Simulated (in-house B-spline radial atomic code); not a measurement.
# Ce²⁵⁺: starting-point dependence of G0W0 and RPA

G0W0 and RPA are one-shot methods. How much does the choice of start matter for Ce²⁵⁺?

Method: RPA, second order, AC-SOSEX and G0W0 (contour deformation) on a scalar-relativistic mean field, all electrons; no spin-orbit coupling, Breit or QED terms, no two-electron picture change. Code: an in-house B-spline radial atomic code, version 1.

**1. What is computed**

* element: cerium (Z = 58)
* charge: +25
* electrons: 33
* configuration: [Ar] 3d10 4s2 4p3
* Hamiltonian: scalar-relativistic (spin-free one-electron X2C), finite nucleus
* starts: Hartree-Fock, PBE, BLYP, HSE06, TPSS

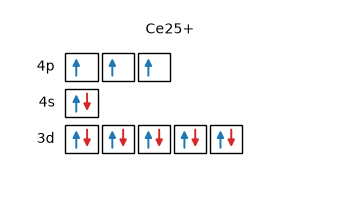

Occupation of the outer shells (arrows by Hund's rule).

**2. Run with the Hartree-Fock start**

The run's settings:

```ini
Z = 58
electrons = 33.0
configuration = [Ar] 3d10 4s2 4p3
hamiltonian = x2c
method = hf
lmax = 9
rms_radius = 4.8771
spin_polarised = True
box_radius = 3.47
intervals = 62
```

On the command line:

```sh
> python run_gw.py task.json out
```

The settings of every run stand in task.json; they run in order.

Results of the run (chosen fields of its result record, rounded):

```text
status: converged
energies [hartree]:
  mean_field: -8562.791263
  exx_total: -8562.791263
  exchange: -182.372695
  rpa: -2.601921
  rpa_summed: -2.5664423
  direct_second_order: -2.7693862
  second_order_exchange: 0.81456803
  sosex: 0.78509094
rpa_by_multipole [hartree]: [-0.515939, -1.01539, -0.440914, -0.288149, -0.144767, -0.082234, -0.0410067, -0.0228595, -0.0103952, -0.00382826, -0.000838123, -0.000115979]
polarisability [bohr^3: independent particles, RPA]: [0.156609, 0.11097]
gap [hartree]: 4.043736
levels [hartree]:
  - {"name": "4p up", "occ": 1, "e": -32.18402, "sx": -2.855271, "vxc": -2.855271, "sc": -0.04154072, "z": 0.9883514, "qp": -32.22683, "tail": -0.001266122}
  - {"name": "4s down", "occ": 1, "e": -34.40271, "sx": -2.298487, "vxc": -2.298487, "sc": -0.1616008, "z": 0.9886165, "qp": -34.56549, "tail": -0.001186732}
  - {"name": "4s up", "occ": 1, "e": -35.44935, "sx": -3.35662, "vxc": -3.35662, "sc": 0.2834276, "z": 0.8749864, "qp": -35.16698, "tail": -0.001046274}
  - {"name": "3d down", "occ": 1, "e": -61.23591, "sx": -6.747454, "vxc": -6.747454, "sc": 0.1416585, "z": 0.9904954, "qp": -61.09734, "tail": -0.003083336}
  - {"name": "4p down", "occ": 0, "e": -30.35897, "sx": -1.005563, "vxc": -1.005563, "sc": -0.1250966, "z": 0.9878619, "qp": -30.48532, "tail": -0.001254109}
```

Wall time 2.3 s (1 thread, shared host).

In the record, exx_total is the Hartree-Fock functional on the start's orbitals, rpa_summed the RPA energy up to lmax and rpa the same with the tail beyond it, gap the smallest same-spin excitation energy of the start. For a level, e is the start's value, sx and sc the exchange and correlation self-energies, vxc the start's own term, z the quasi-particle weight, and qp = e + sx − vxc + sc + tail. Deeper levels of weight under 0.85 meet poles of the self-energy and are not shown.

The 4p↑ level moves from -875.77 to -876.94 eV (weight 0.99).

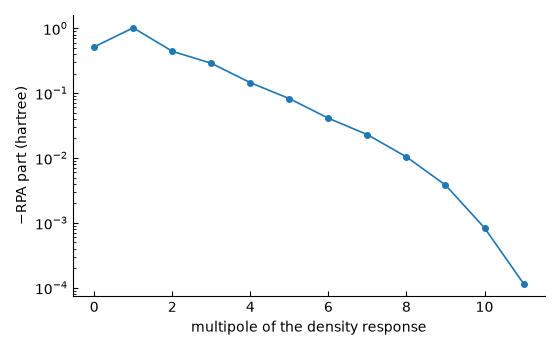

Parts of the RPA correlation energy by multipole, for this run.

**3. Run with the PBE start**

Settings: those of step 2 with these lines changed.

```diff
@@ -4,3 +4,3 @@
 hamiltonian = x2c
-method = hf
+method = pbe,pbe
 lmax = 9
```

Result record:

```text
status: converged
energies [hartree]:
  mean_field: -8564.366151
  exx_total: -8562.770398
  exchange: -182.3122408
  rpa: -2.7405466
  rpa_summed: -2.7047581
  direct_second_order: -2.9493844
  second_order_exchange: 0.86916623
  sosex: 0.83018564
rpa_by_multipole [hartree]: [-0.54213, -1.08553, -0.462684, -0.300823, -0.149257, -0.0841835, -0.0416849, -0.0231408, -0.0105031, -0.00386258, -0.000844435, -0.000116549]
polarisability [bohr^3: independent particles, RPA]: [0.209234, 0.134137]
gap [hartree]: 2.84109
levels [hartree]:
  - {"name": "4p up", "occ": 1, "e": -31.49987, "sx": -2.884117, "vxc": -2.201879, "sc": -0.03696579, "z": 0.9823309, "qp": -32.22036, "tail": -0.001282653}
  - {"name": "4s down", "occ": 1, "e": -33.96156, "sx": -2.338405, "vxc": -1.897317, "sc": -0.1826999, "z": 0.9837541, "qp": -34.58655, "tail": -0.00120584}
  - {"name": "3d down", "occ": 1, "e": -59.41368, "sx": -6.746748, "vxc": -4.924009, "sc": 0.1783323, "z": 0.9738201, "qp": -61.06114, "tail": -0.003051701}
  - {"name": "4p down", "occ": 0, "e": -31.12047, "sx": -1.048703, "vxc": -1.821595, "sc": -0.1470143, "z": 0.9818787, "qp": -30.49588, "tail": -0.001286804}
```

It took 2.3 s on 1 thread, shared host.

The 4p↑ level moves from -857.16 to -876.76 eV (weight 0.98).

**4. Run with the BLYP start**

Settings: those of step 3 with these lines changed.

```diff
@@ -4,3 +4,3 @@
 hamiltonian = x2c
-method = pbe,pbe
+method = b88,lyp
 lmax = 9
```

Result record:

```text
status: converged
energies [hartree]:
  mean_field: -8565.237468
  exx_total: -8562.768136
  exchange: -182.3166596
  rpa: -2.7410962
  rpa_summed: -2.705314
  direct_second_order: -2.9501014
  second_order_exchange: 0.86928785
  sosex: 0.83028155
rpa_by_multipole [hartree]: [-0.542617, -1.08563, -0.462708, -0.300806, -0.149244, -0.0841678, -0.0416775, -0.0231368, -0.0105016, -0.00386197, -0.000844271, -0.000116509]
polarisability [bohr^3: independent particles, RPA]: [0.209347, 0.134201]
gap [hartree]: 2.839457
levels [hartree]:
  - {"name": "4p up", "occ": 1, "e": -31.49304, "sx": -2.885022, "vxc": -2.196134, "sc": -0.03680803, "z": 0.9823086, "qp": -32.22002, "tail": -0.001282686}
  - {"name": "4s down", "occ": 1, "e": -33.97064, "sx": -2.339619, "vxc": -1.907571, "sc": -0.1828018, "z": 0.983715, "qp": -34.58669, "tail": -0.001205973}
  - {"name": "4p down", "occ": 0, "e": -31.13118, "sx": -1.049638, "vxc": -1.833466, "sc": -0.1472697, "z": 0.9818449, "qp": -30.49591, "tail": -0.001286883}
```

Wall time 2.3 s (1 thread, shared host).

G0W0 moves 4p↑ down by 19.8 eV, to -876.75 eV.

**5. Run with the HSE06 start**

Settings: those of step 4 with these lines changed.

```diff
@@ -4,3 +4,3 @@
 hamiltonian = x2c
-method = b88,lyp
+method = hse06
 lmax = 9
```

Result record:

```text
status: converged
energies [hartree]:
  mean_field: -8564.35756
  exx_total: -8562.780169
  exchange: -182.3270956
  rpa: -2.7042706
  rpa_summed: -2.6685552
  direct_second_order: -2.9011111
  second_order_exchange: 0.85437706
  sosex: 0.81823401
rpa_by_multipole [hartree]: [-0.53522, -1.06693, -0.457086, -0.29759, -0.148138, -0.0837062, -0.0415209, -0.0230735, -0.0104774, -0.00385451, -0.00084295, -0.000116428]
polarisability [bohr^3: independent particles, RPA]: [0.193907, 0.127867]
gap [hartree]: 3.116927
levels [hartree]:
  - {"name": "4p up", "occ": 1, "e": -31.66264, "sx": -2.87595, "vxc": -2.356093, "sc": -0.03869305, "z": 0.9841586, "qp": -32.22247, "tail": -0.001279165}
  - {"name": "4s down", "occ": 1, "e": -34.09279, "sx": -2.329127, "vxc": -2.019103, "sc": -0.1777832, "z": 0.9850536, "qp": -34.5818, "tail": -0.001201733}
  - {"name": "3d down", "occ": 1, "e": -59.86401, "sx": -6.74592, "vxc": -5.372621, "sc": 0.1677008, "z": 0.9864865, "qp": -61.07269, "tail": -0.003086886}
  - {"name": "4p down", "occ": 0, "e": -30.97587, "sx": -1.038331, "vxc": -1.662317, "sc": -0.1415596, "z": 0.9835898, "qp": -30.49472, "tail": -0.001279721}
```

Wall time 2.5 s (1 thread, shared host).

The 4p↑ level moves from -861.58 to -876.82 eV (weight 0.98).

**6. Run with the TPSS start**

Settings: those of step 5 with these lines changed.

```diff
@@ -4,3 +4,3 @@
 hamiltonian = x2c
-method = hse06
+method = tpss,tpss
 lmax = 9
```

Result record:

```text
status: converged
energies [hartree]:
  mean_field: -8564.512563
  exx_total: -8562.777425
  exchange: -182.314564
  rpa: -2.734251
  rpa_summed: -2.6985379
  direct_second_order: -2.9416246
  second_order_exchange: 0.86689723
  sosex: 0.82822338
rpa_by_multipole [hartree]: [-0.540312, -1.08336, -0.461707, -0.300206, -0.148946, -0.084017, -0.0415995, -0.0230924, -0.0104805, -0.00385434, -0.000842666, -0.000116341]
polarisability [bohr^3: independent particles, RPA]: [0.208017, 0.13364]
gap [hartree]: 2.855252
levels [hartree]:
  - {"name": "4p up", "occ": 1, "e": -31.519, "sx": -2.881315, "vxc": -2.216061, "sc": -0.03720195, "z": 0.9825555, "qp": -32.22274, "tail": -0.00127792}
  - {"name": "4s down", "occ": 1, "e": -33.94001, "sx": -2.335252, "vxc": -1.870873, "sc": -0.1818892, "z": 0.9839596, "qp": -34.58748, "tail": -0.001202655}
  - {"name": "3d down", "occ": 1, "e": -59.41447, "sx": -6.743109, "vxc": -4.913208, "sc": 0.1769921, "z": 0.9784766, "qp": -61.07044, "tail": -0.003060063}
  - {"name": "4p down", "occ": 0, "e": -31.08476, "sx": -1.04609, "vxc": -1.780447, "sc": -0.1456274, "z": 0.9821216, "qp": -30.49732, "tail": -0.001282873}
```

Run time: 1.9 s. Hardware: 1 thread, shared host.

The 4p↑ level moves from -857.68 to -876.83 eV (weight 0.98).

**7. All runs in one table**

| start | level | mean field (eV) | G0W0 (eV) | weight | RPA (hartree) | RPA+SOSEX (hartree) | α, direct RPA (bohr³) | time | miss (eV) |
| --- | --- | --- | --- | --- | --- | --- | --- | --- | --- |
| Hartree-Fock | 4p↑ | -875.77 | -876.94 | 0.988 | -2.60192 | -1.81683 | 0.1110 | 2.3 s | +14.9 |
| PBE | 4p↑ | -857.16 | -876.76 | 0.982 | -2.74055 | -1.91036 | 0.1341 | 2.3 s | +14.8 |
| BLYP | 4p↑ | -856.97 | -876.75 | 0.982 | -2.74110 | -1.91081 | 0.1342 | 2.3 s | +14.8 |
| HSE06 | 4p↑ | -861.58 | -876.82 | 0.984 | -2.70427 | -1.88604 | 0.1279 | 2.5 s | +14.8 |
| TPSS | 4p↑ | -857.68 | -876.83 | 0.983 | -2.73425 | -1.90603 | 0.1336 | 1.9 s | +14.8 |

The miss is the G0W0 removal energy (the level with its sign changed) less the tabulated theoretical ionisation energy, 862.00 ± 4 eV. Times are single runs on a shared host.

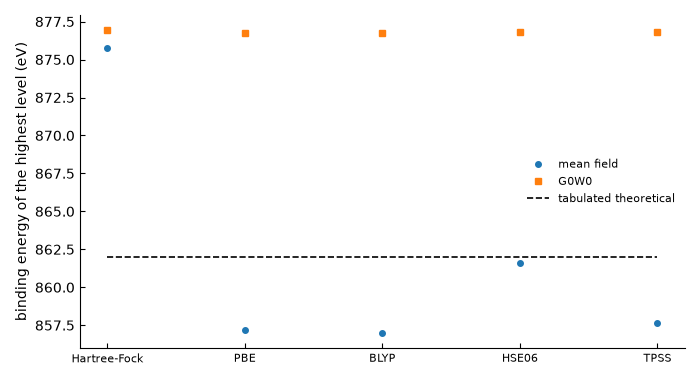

Binding energy of the highest occupied level, before and after G0W0, with the tabulated theoretical ionisation energy dashed.

**8. Summary of results**

| quantity | value |
| --- | --- |
| highest level, mean field (range over the runs) | -875.77 to -856.97 eV |
| highest level, G0W0 (range over the runs) | -876.94 to -876.75 eV |
| RPA correlation energy | -2.741 to -2.602 hartree |
| RPA+SOSEX | -1.9108 to -1.8168 hartree |
| tabulated theoretical ionisation energy (4p shell) | 862.00 ± 4 eV (NIST Atomic Spectra Database, ionization energies) |
| G0W0 removal energy less that value | +14.8 to +14.9 eV |

In words: G0W0 turns a spread of 18.8 eV among the starts into one of 0.19 eV, 0.98 % of it. Semilocal starts leave the level too high; G0W0 lowers it by 19 to 20 eV. The RPA energy is largest in size on BLYP and smallest on Hartree-Fock, 5.1 % apart; over the runs it loosely follows the gap of the start, as smaller excitation energies give more correlation. The tabulated theoretical ionisation energy is 862.00 ± 4 eV. G0W0 is off by about +14.8 eV (+1.7 %) in every run shown, whatever the start. Spin-orbit coupling is left out: in so heavy and highly charged an ion the half-filled shell is really jj-coupled, so the high-spin state computed here is a model and the comparison is rough. Read as a removal energy, the bare PBE level is off by -4.84 eV (-0.56 %) and the nearest bare level, HSE06's, by -0.416 eV, nearer than G0W0, but by cancellation: self-interaction lowers its value while this Hamiltonian leaves the G0W0 value too high. Spin-orbit coupling, which splits the 4p shell strongly in so heavy an element, is left out.
